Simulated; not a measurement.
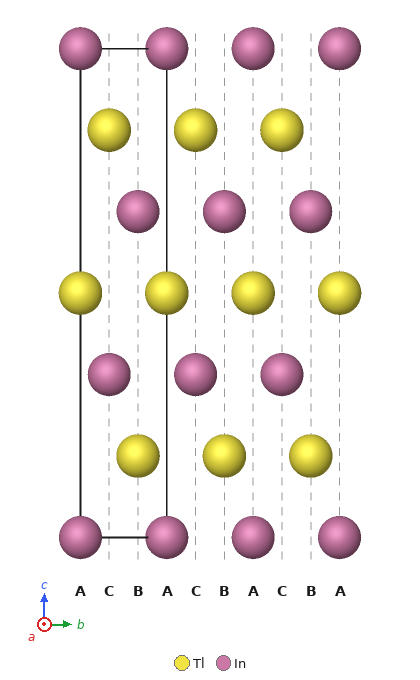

The picture looks along a close-packed row of the hexagonal mesh; c points upwards. The dashed lines mark the three columns A (0, 0), B (1/3, 2/3) and C (2/3, 1/3). The sequence starts with the first layer at or above the cell's origin.

The compound is TlIn, taken as the input geometry of an electronic-structure calculation (not necessarily at equilibrium).

Read off the stacking sequence over one period.

Answer. In(A) – Tl(B) – In(C) – Tl(A) – In(B) – Tl(C) (six layers in 16.73 Å).

Taking all atoms as equal spheres, what packing is it?

Answer. As equal spheres, ABCABC: cubic close packing.

Heights of the layers:

| layer | atoms (column) | height (Å) | to next (Å) |
| --- | --- | --- | --- |
| 1 | In(A) | 0.00 | 2.79 |
| 2 | Tl(B) | 2.79 | 2.79 |
| 3 | In(C) | 5.58 | 2.79 |
| 4 | Tl(A) | 8.36 | 2.79 |
| 5 | In(B) | 11.15 | 2.79 |
| 6 | Tl(C) | 13.94 | 2.79 |

Run time: the PBEsol single point behind this (2 atoms in its input) needed 28 s on one thread (processor not recorded). The program was a development build.
